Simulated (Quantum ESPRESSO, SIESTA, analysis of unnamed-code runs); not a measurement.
# Levels of V_O (site 2) in ZrO2 (P2_1/c), rung by rung (SIESTA)

Question: at which Fermi levels does V_O (site 2) in ZrO2 (P2_1/c) change its charge, and how much of the answer depends on the basis and the k-points? The model is a cell of 96 host atoms with 1 O taken out.

Method: SIESTA numerical-orbital DFT, PBEsol, DZP basis, PseudoDojo 0.4.1 potentials converted to PSML; charged supercells in a uniform background, point-charge correction with alignment at far sites, in SIESTA 5.4.2.

## 1. The structure

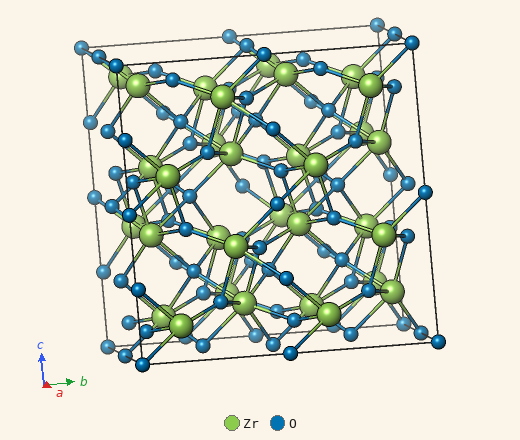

Start, viewed slightly off an axis; zirconium green, oxygen blue. Bonds to atoms that aren't drawn are left out. Some periodic images of atoms are drawn too.

The cell holds 95 atoms: 32 Zr and 63 O. Its edges and angles: a = 10.318 Å, b = 10.502 Å, c = 10.601 Å, α = 90.0°, β = 99.5°, γ = 90.0°. It derives from ZrO2 (space group P2_1/c). Nearest the centre at fractional (0.724, 0.371, 0.491): Zr51 at 2.16 Å, Zr49 at 2.19 Å, Zr61 at 2.24 Å, Zr87 at 2.25 Å, O71 at 2.55 Å, O66 at 2.60 Å, O56 at 2.65 Å, O67 at 2.65 Å.

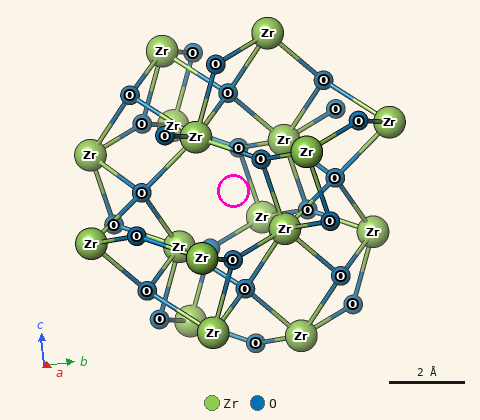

The atoms within 5 Å of the centre. A ring marks the centre wherever it is empty.

Known beforehand: the electronic dielectric constant, principal values (4.97, 5.42, 5.43), and the static one, principal values (16.75, 21.22, 23.28), from a response run on this crystal (DFPT, PBEsol, Quantum ESPRESSO) at that run's own cell.

The cell's shortest repeat is 10.3 Å.

## 2. The host's cell

The cell is relaxed in the program that runs the defects, since a lattice taken from elsewhere would leave a stress that the defect's energy picks up.

host.fdf reads:

```
SystemName                      ZrO2
SystemLabel                     host
NumberOfSpecies                 2
NumberOfAtoms                   12
%block ChemicalSpeciesLabel
  1   40 Zr
  2    8 O
%endblock ChemicalSpeciesLabel
LatticeConstant                 1.0 Ang
%block LatticeVectors
     5.153987800     0.000000000     0.000000000
     0.000000000     5.228108700     0.000000000
    -0.873866000     0.000000000     5.257567800
%endblock LatticeVectors
AtomicCoordinatesFormat         Fractional
%block AtomicCoordinatesAndAtomicSpecies
     0.723690830     0.957853430     0.790402410  1
     0.723690830     0.542146570     0.290402410  1
     0.276309170     0.457853430     0.709597590  1
     0.276309170     0.042146570     0.209597590  1
     0.069208600     0.166288060     0.843828130  2
     0.069208600     0.333711940     0.343828130  2
     0.550696970     0.257420440     0.021395670  2
     0.449303030     0.757420440     0.478604330  2
     0.550696970     0.242579560     0.521395670  2
     0.449303030     0.742579560     0.978604330  2
     0.930791400     0.666288060     0.656171870  2
     0.930791400     0.833711940     0.156171870  2
%endblock AtomicCoordinatesAndAtomicSpecies
%block kgrid.MonkhorstPack
    5   0   0  0.00
    0   5   0  0.00
    0   0   4  0.00
%endblock kgrid.MonkhorstPack
XC.Functional                   GGA
XC.Authors                      PBEsol
PAO.BasisSize                   DZP
PAO.EnergyShift                 0.005 Ry
Mesh.Cutoff                     300 Ry
OccupationFunction              FD
ElectronicTemperature           0.01 eV
MaxSCFIterations                150
SCF.MustConverge                true
SCF.Mixer.Method                Pulay
SCF.Mixer.Weight                0.2
SCF.Mixer.History               10
SCF.DM.Tolerance                1.0e-4
SCF.H.Tolerance                 1.0e-3 eV
WriteForces                     true
Charge.Mulliken                 end
Diag.ParallelOverK              true
MD.TypeOfRun                    Broyden
MD.Steps                        90
MD.MaxForceTol                  0.01 eV/Ang
MD.MaxDispl                     0.15 Ang
WriteCoorStep                   true
AtomCoorFormatOut               Fractional
MD.VariableCell                 true
MD.MaxStressTol                 0.1 GPa
```

Command:

```console
$ OMP_NUM_THREADS=1 mpirun -n 4 siesta host.fdf > host.out
```

The program printed:

```text
Version         : 5.4.2

                           ***********************
                           *  WELCOME TO SIESTA  *
                           ***********************

[...]
reinit: Reading from file host.fdf

reinit: -----------------------------------------------------------------------
reinit: System Name: ZrO2
reinit: -----------------------------------------------------------------------
reinit: System Label: host
reinit: -----------------------------------------------------------------------

initatom: Reading input for the pseudopotentials and atomic orbitals ----------
Species number:   1 Atomic number:   40 Label: Zr
Species number:   2 Atomic number:    8 Label: O

[... pseudopotential checks and orbital generation ...]

prinput: Basis input

PAO.BasisType split

%block ChemicalSpeciesLabel
    1   40 Zr                      # Species index, atomic number, species label
    2    8 O                       # Species index, atomic number, species label
%endblock ChemicalSpeciesLabel

%block PAO.Basis                 # Define Basis set
# WARNING: This information might be incomplete!
Zr                    5                    # Species label, number of l-shells
 n=4   0   1                         # n, l, Nzeta
   3.360
   1.000
 n=5   0   2                         # n, l, Nzeta
   8.496      6.198
   1.000      1.000
 n=4   1   1                         # n, l, Nzeta
   3.882
   1.000
 n=5   1   1                         # n, l, Nzeta
   8.496
   1.000
 n=4   2   2                         # n, l, Nzeta
   6.844      4.603
[...]
O                     2                    # Species label, number of l-shells
 n=2   0   2                         # n, l, Nzeta
[...]
n=2   1   2 P   1                   # n, l, Nzeta, Polarization, NzetaPol
[...]
%endblock PAO.Basis

prinput: ----------------------------------------------------------------------

coor:   Atomic-coordinates input format  =     Fractional

[...]
siesta: System type = bulk

initatomlists: Number of atoms, orbitals, and projectors:     12   180   176

[... echo of the settings ...]

siesta: k-grid: Number of k-points = 53
siesta: k-points from Monkhorst-Pack grid
siesta: k-cutoff (effective) =    10.659 Ang
siesta: k-point supercell and displacements
siesta: k-grid:     5     0     0      0.000
siesta: k-grid:     0     5     0      0.000
siesta: k-grid:     0     0     4      0.000

diag: Algorithm                                     = D&C
diag: Absolute tolerance                            =  0.100E-15
diag: Orthogonalization factor                      =  0.100E-05

superc: Internal auxiliary supercell:     5 x     5 x     5  =     125
superc: Number of atoms, orbitals, and projectors:   1500  22500  22000

                     ====================================
                        Begin Broyden opt. move =      0
[...]
scf:    2    -9115.595423    -9115.595424    -9115.595424  0.000081 -5.879306  0.001783
   scf:    3    -9115.595424    -9115.595424    -9115.595424  0.000046 -5.879381  0.000163

SCF Convergence by DM+H criterion
max |DM_out - DM_in|         :     0.0000460057
max |H_out - H_in|      (eV) :     0.0001627417
SCF cycle converged after 3 iterations

Using DM_out to compute the final energy and forces

siesta: E_KS(eV) =            -9115.5954

siesta: Atomic forces (eV/Ang):
[...]
11   -0.005346   -0.009147    0.004538
    12   -0.005296    0.009228    0.004515
   Tot   -0.000027    0.000040   -0.000006
   Max    0.009228
   Res    0.004559    sqrt( Sum f_i^2 / 3N )
   Max    0.009228    constrained

Stress tensor Voigt[x,y,z,yz,xz,xy] (kbar):        0.82        0.00        0.67        0.00       -0.49       -0.00
(Free)E + p*V (eV/cell)    -9115.6394
Target enthalpy (eV/cell)    -9115.5954

siesta: Stress tensor (static) (eV/Ang**3):
[...]
siesta: Pressure (static):         -0.49695404  kBar

siesta: Stress tensor (total) (eV/Ang**3):
[...]
siesta: Pressure (total):         -0.49695404  kBar

outcoor: Relaxed atomic coordinates (fractional):
[...]
0.27789753    0.45750695    0.70984172   1       3  Zr
    0.27789703    0.04249362    0.20984158   1       4  Zr
[...]
0.92523049    0.65481433    0.66545354   2      11  O
    0.92523030    0.84518620    0.16545361   2      12  O

outcell: Unit cell vectors (Ang):
[...]
-0.000001    5.251008    0.000002
       -0.874208    0.000002    5.227891

outcell: Cell vector modules (Ang)   :    5.159161    5.251008    5.300480
outcell: Cell angles (23,13,12) (deg):     90.0000     99.4873     90.0000
outcell: Cell volume (Ang**3)        :    141.6301

[...]
siesta: Final energy (eV):
siesta:  Band Struct. =   -2134.905396
siesta:       Kinetic =    3974.702189
siesta:       Hartree =    1640.911136
[...]
siesta:         Exch. =   -1834.688108
siesta:         Corr. =    -150.935490
[...]
siesta:   Exch.-corr. =   -1985.623598
siesta:  Ion-electron =   -7472.860586
siesta:       Ion-ion =   -5272.724566
[...]
siesta:         Total =   -9115.595424
siesta:         Fermi =      -5.879381

siesta: Stress tensor (static) (eV/Ang**3):
siesta:     0.000510   -0.000001   -0.000308
siesta:    -0.000001    0.000000    0.000001
siesta:    -0.000308    0.000001    0.000420

siesta: Constrained stress tensor (static) (eV/Ang**3):
siesta:     0.000510   -0.000001   -0.000308
siesta:    -0.000001    0.000000    0.000001
siesta:    -0.000308    0.000001    0.000420

siesta: Cell volume =        141.630136 Ang**3

siesta: Pressure (static):
siesta:                Solid            Molecule  Units
siesta:          -0.00000338         -0.00000339  Ry/Bohr**3
siesta:          -0.00031017         -0.00031096  eV/Ang**3
siesta:          -0.49695404         -0.49821948  kBar

[...]
mulliken: Qtot =       96.000

Mulliken Atomic Populations:
Atom #   charge [q] valence [e]  Species
     1     1.522224   10.477776  Zr
     2     1.522224   10.477776  Zr
     3     1.522222   10.477778  Zr
     4     1.522224   10.477776  Zr
     5    -0.706524    6.706524  O
     6    -0.706524    6.706524  O
     7    -0.815701    6.815701  O
[...]
11    -0.706524    6.706524  O
    12    -0.706524    6.706524  O
 Total     0.000000

Job completed
```

The job ended after 3.5 min (4 MPI ranks of Arm Neoverse V2, shared host; peak memory 0.93 GiB).

The volume went from 141.67 to 141.63 Å³ (0.0 %) in 27 steps.

The relaxation ends with a largest force of 0.012 eV/Å.

## 3. Is the host at rest in this supercell?

The defect-free supercell is relaxed from atoms displaced by 0.05 Å at random. If the crystal tilts or distorts on its own, that energy would otherwise be counted to the defect.

host.fdf reads:

```
SystemName                      ZrO2
SystemLabel                     host
NumberOfSpecies                 2
NumberOfAtoms                   96
%block ChemicalSpeciesLabel
  1   40 Zr
  2    8 O
%endblock ChemicalSpeciesLabel
LatticeConstant                 1.0 Ang
%block LatticeVectors
    10.318322000    -0.000002000     0.001048000
    -0.000002000    10.502016000     0.000004000
    -1.748416000     0.000004000    10.455782000
%endblock LatticeVectors
AtomicCoordinatesFormat         Fractional
%block AtomicCoordinatesAndAtomicSpecies
     0.365631431     0.478267672     0.394179097  1
     0.360122339     0.266574460     0.144763962  1
     0.141994296     0.227310800     0.351995637  1
     0.141774364     0.017726059     0.103724669  1
[... 86 atom lines left out ...]
     0.772242603     0.626320267     0.508871070  2
     0.727008555     0.877084738     0.738834858  2
     0.775965331     0.621459963     0.763310093  2
     0.720649927     0.874640638     0.990891140  2
     0.958283008     0.825163060     0.832103932  2
     0.963741926     0.927056562     0.581673321  2
%endblock AtomicCoordinatesAndAtomicSpecies
%block kgrid.MonkhorstPack
    1   0   0  0.25
    0   1   0  0.25
    0   0   1  0.25
%endblock kgrid.MonkhorstPack
XC.Functional                   GGA
XC.Authors                      PBEsol
PAO.BasisSize                   DZP
PAO.EnergyShift                 0.005 Ry
Mesh.Cutoff                     300 Ry
OccupationFunction              FD
ElectronicTemperature           0.01 eV
MaxSCFIterations                150
SCF.MustConverge                true
SCF.Mixer.Method                Pulay
SCF.Mixer.Weight                0.2
SCF.Mixer.History               10
SCF.DM.Tolerance                3.0e-4
SCF.H.Tolerance                 3.0e-3 eV
WriteForces                     true
Charge.Mulliken                 end
MD.TypeOfRun                    Broyden
MD.Steps                        90
MD.MaxForceTol                  0.02 eV/Ang
MD.MaxDispl                     0.15 Ang
WriteCoorStep                   true
AtomCoorFormatOut               Fractional
```

The program printed:

```text
Version         : 5.4.2

                           ***********************
                           *  WELCOME TO SIESTA  *
                           ***********************

[...]
reinit: Reading from file host.fdf

reinit: -----------------------------------------------------------------------
reinit: System Name: ZrO2
reinit: -----------------------------------------------------------------------
reinit: System Label: host
reinit: -----------------------------------------------------------------------

initatom: Reading input for the pseudopotentials and atomic orbitals ----------
Species number:   1 Atomic number:   40 Label: Zr
Species number:   2 Atomic number:    8 Label: O

[... pseudopotential checks and orbital generation ...]

prinput: Basis input

PAO.BasisType split

%block ChemicalSpeciesLabel
    1   40 Zr                      # Species index, atomic number, species label
    2    8 O                       # Species index, atomic number, species label
%endblock ChemicalSpeciesLabel

%block PAO.Basis                 # Define Basis set
# WARNING: This information might be incomplete!
[...]
siesta:         Exch. =  -14677.145091
siesta:         Corr. =   -1207.460345
[...]
siesta:   Exch.-corr. =  -15884.605436
siesta:  Ion-electron =  -59770.096521
siesta:       Ion-ion =  -42187.626751
[...]
siesta:         Total =  -72924.778897
siesta:         Fermi =      -5.875447

siesta: Stress tensor (static) (eV/Ang**3):
siesta:     0.001124    0.000047   -0.000486
siesta:     0.000047    0.000184   -0.000158
siesta:    -0.000486   -0.000158    0.001550

siesta: Cell volume =       1133.041059 Ang**3

siesta: Pressure (static):
siesta:                Solid            Molecule  Units
siesta:          -0.00001038         -0.00001001  Ry/Bohr**3
siesta:          -0.00095298         -0.00091874  eV/Ang**3
siesta:          -1.52684271         -1.47198389  kBar

[...]
mulliken: Qtot =      768.000

Mulliken Atomic Populations:
Atom #   charge [q] valence [e]  Species
     1     1.522802   10.477198  Zr
     2     1.522950   10.477050  Zr
     3     1.522571   10.477429  Zr
[...]
5    -0.706728    6.706728  O
     6    -0.706729    6.706729  O
     7    -0.815781    6.815781  O
[...]
87     1.522306   10.477694  Zr
    88     1.522341   10.477659  Zr
[...]
95    -0.706712    6.706712  O
    96    -0.706641    6.706641  O
 Total    -0.000000

Job completed
```

Elapsed: 15 min, on 4 MPI ranks; peak memory 2.4 GiB.

After 12 steps the atoms stand at most 0.02 Å from their symmetric sites, so the symmetric structure holds.

## 4. Band edges

Levels are counted from the valence top, which comes from the unit cell, dense mesh; the energy of the host comes from the defect-free supercell at the defects' own k-points, so that the host's part of the sampling error cancels.

host.fdf reads:

```
SystemName                      ZrO2
SystemLabel                     host
NumberOfSpecies                 2
NumberOfAtoms                   12
%block ChemicalSpeciesLabel
  1   40 Zr
  2    8 O
%endblock ChemicalSpeciesLabel
LatticeConstant                 1.0 Ang
%block LatticeVectors
     5.159161000    -0.000001000     0.000524000
    -0.000001000     5.251008000     0.000002000
    -0.874208000     0.000002000     5.227891000
%endblock LatticeVectors
AtomicCoordinatesFormat         Fractional
%block AtomicCoordinatesAndAtomicSpecies
     0.722101366     0.957508947     0.790158920  1
     0.722102136     0.542493202     0.290158217  1
     0.277897476     0.457506989     0.709841783  1
     0.277896987     0.042493529     0.209841655  1
     0.074768961     0.154814734     0.834546189  2
     0.074769196     0.345186563     0.334546212  2
     0.552396510     0.258023130     0.017318844  2
     0.447602959     0.758023123     0.482681437  2
     0.552396298     0.241977448     0.517318754  2
     0.447602941     0.741977442     0.982681347  2
     0.925230578     0.654814389     0.665453597  2
     0.925230231     0.845186218     0.165453620  2
%endblock AtomicCoordinatesAndAtomicSpecies
%block kgrid.MonkhorstPack
    6   0   0  0.00
    0   6   0  0.00
    0   0   6  0.00
%endblock kgrid.MonkhorstPack
XC.Functional                   GGA
XC.Authors                      PBEsol
PAO.BasisSize                   DZP
PAO.EnergyShift                 0.005 Ry
Mesh.Cutoff                     300 Ry
OccupationFunction              FD
ElectronicTemperature           0.01 eV
MaxSCFIterations                150
SCF.MustConverge                true
SCF.Mixer.Method                Pulay
SCF.Mixer.Weight                0.2
SCF.Mixer.History               10
SCF.DM.Tolerance                1.0e-4
SCF.H.Tolerance                 1.0e-3 eV
WriteForces                     true
Charge.Mulliken                 end
```

Command:

```console
$ OMP_NUM_THREADS=1 siesta host.fdf > host.out
```

The program printed:

```text
Version         : 5.4.2

                           ***********************
                           *  WELCOME TO SIESTA  *
                           ***********************

[...]
reinit: Reading from file host.fdf

reinit: -----------------------------------------------------------------------
reinit: System Name: ZrO2
reinit: -----------------------------------------------------------------------
reinit: System Label: host
reinit: -----------------------------------------------------------------------

initatom: Reading input for the pseudopotentials and atomic orbitals ----------
Species number:   1 Atomic number:   40 Label: Zr
Species number:   2 Atomic number:    8 Label: O

[... pseudopotential checks and orbital generation ...]

prinput: Basis input

PAO.BasisType split

%block ChemicalSpeciesLabel
    1   40 Zr                      # Species index, atomic number, species label
    2    8 O                       # Species index, atomic number, species label
%endblock ChemicalSpeciesLabel

%block PAO.Basis                 # Define Basis set
# WARNING: This information might be incomplete!
[...]
siesta:       Hartree =    1640.907803
siesta:         Exch. =   -1834.687197
siesta:         Corr. =    -150.935496
siesta:   Exch.-corr. =   -1985.622693
siesta:  Ion-electron =   -7472.853364
siesta:       Ion-ion =   -5272.724637
siesta:         Total =   -9115.595421
siesta:         Fermi =      -5.909831
[...]
siesta: Stress tensor (static) (eV/Ang**3):
siesta:     0.000509   -0.000001   -0.000307
siesta:    -0.000001   -0.000001    0.000001
siesta:    -0.000307    0.000001    0.000420
[...]
siesta: Cell volume =        141.630132 Ang**3
[...]
siesta: Pressure (static):
siesta:                Solid            Molecule  Units
siesta:          -0.00000337         -0.00000337  Ry/Bohr**3
siesta:          -0.00030923         -0.00030972  eV/Ang**3
siesta:          -0.49543609         -0.49623098  kBar
[...]
mulliken: Qtot =       96.000

Mulliken Atomic Populations:
Atom #   charge [q] valence [e]  Species
     1     1.522189   10.477811  Zr
     2     1.522188   10.477812  Zr
     3     1.522188   10.477812  Zr
     4     1.522189   10.477811  Zr
     5    -0.706520    6.706520  O
     6    -0.706519    6.706519  O
     7    -0.815670    6.815670  O
[...]
11    -0.706520    6.706520  O
    12    -0.706519    6.706519  O
 Total     0.000000

Job completed
```

The job ended after 94 s (1 MPI rank; peak memory 0.35 GiB).

The gap at this level is 3.29 eV.

Test of the sampling: at one point at (¼, ¼, ¼) the host's energy lies under 1 meV an atom below its value on the primitive cell's dense mesh, close enough for the relaxations.

(Continued in part 2 of 3.)

[Logs are printed without paths, hosts, clocks, repeated set-up lines and the standing remarks that a program may print on its own settings, such as how far it seeks lower states.]

[Hosts, paths, dates, database ids (printed as entryN), source tags and the programs' standing remarks are cut or masked in the printed files.]

[For some hosts the program warned that the k-mesh of the response run may be too coarse for force constants and the static dielectric constant; such warnings are not shown here.]

[Charge tables in the logs are Mulliken or Hirshfeld populations, whose sizes and signs can differ; where basis functions stand at a vacancy, SIESTA counts their charge against the missing atom's valence.]

[In relaxation paths of CP2K, step 0 can be the structure after the first move, since the trajectory file begins there, and the last row can be the final structure solved once more.]

[This study's Quantum ESPRESSO runs used version 7.5.]
